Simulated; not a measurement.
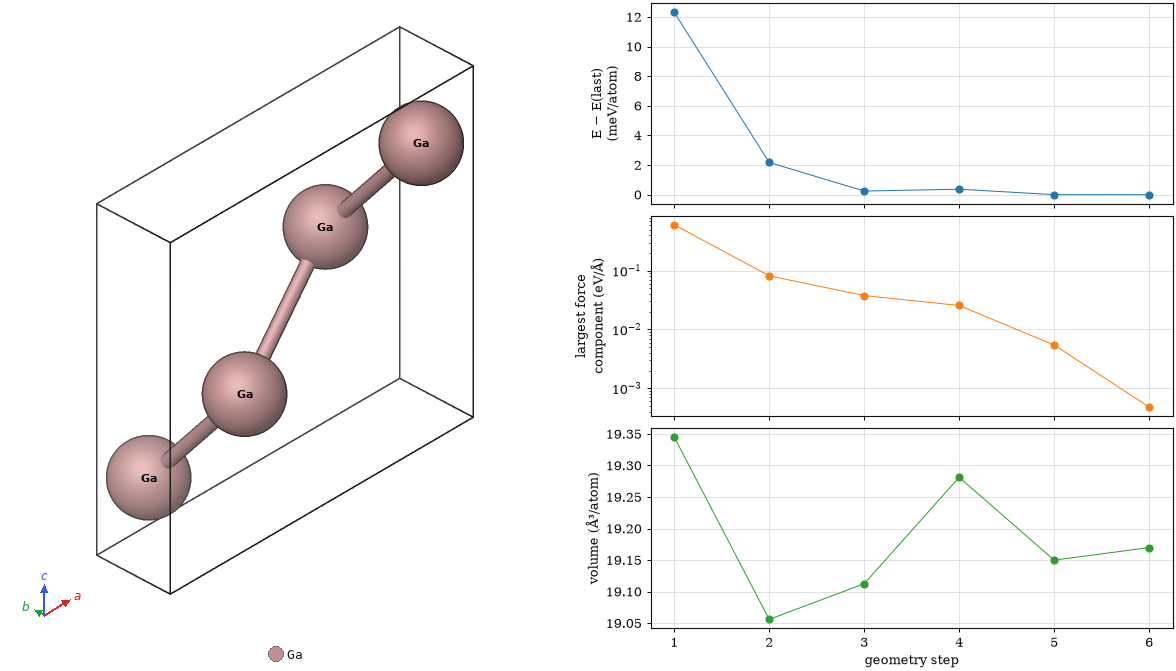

Beside the plot: the structure at the start.

History of a geometry optimisation. Atoms and cell relax. A closing SCF on a freshly chosen basis isn't drawn.

```
crystal:
  lattice:
    - [-2.25055519, 0.0, 3.81427368]
    - [0.0, -4.50709762, 0.0]
    - [2.25055519, 0.0, 3.81427368]
  atoms:
    - { symbol: Ga, position: [0.1525, 0.9215, 0.1525] }
    - { symbol: Ga, position: [0.6525, 0.5785, 0.6525] }
    - { symbol: Ga, position: [0.8475, 0.0785, 0.8475] }
    - { symbol: Ga, position: [0.3475, 0.4215, 0.3475] }
  symmetry: { detect: false }
kpoints:
  mp_grid: { grid: [5, 4, 5], shift: [0, 0, 0] }
magnetization:
  spin_polarized: false
scf:
  occupations: { method: fermi_dirac, width: 0.1331 }
  eigensolver: { kind: davidson }
hamiltonian:
  pseudopotentials: { kind: paw }
  xc: r2scan
basis:
  ecutwfc: 500
output:
  forces: true
  stress: true
  eigenvalues: true
relax:
  max_steps: 40
  cell: {}
```

Launched with:
```bash
dft run input.yaml --threads 1 --pin off --max-ram 2560MiB --backend cpu --events-out ev --progress --plain --runs-dir out
```

**How did it end, and what did it gain?**

The optimisation met its thresholds at geometry 6, counting the start as the first. The energy fell by about 12 meV/atom from the first step to the last. Step 4 went uphill and was rejected by the line search. The largest force component goes from about 0.6 eV/Å at the start to 5 × 10⁻⁴ eV/Å at the end.

**Was the starting cell too large or too small?**

The volume shrinks from 19.34 to 19.17 Å³ per atom (−0.9 %), overshooting to 19.06 at step 2. The start was expanded.

Run time: the calculation behind this (4 atoms in its input) took 2.2 min (wall time) on one thread of Intel Xeon 6975P-C (Granite Rapids), with a peak memory of 0.59 GiB. The host was shared with other jobs. The program was a development build.
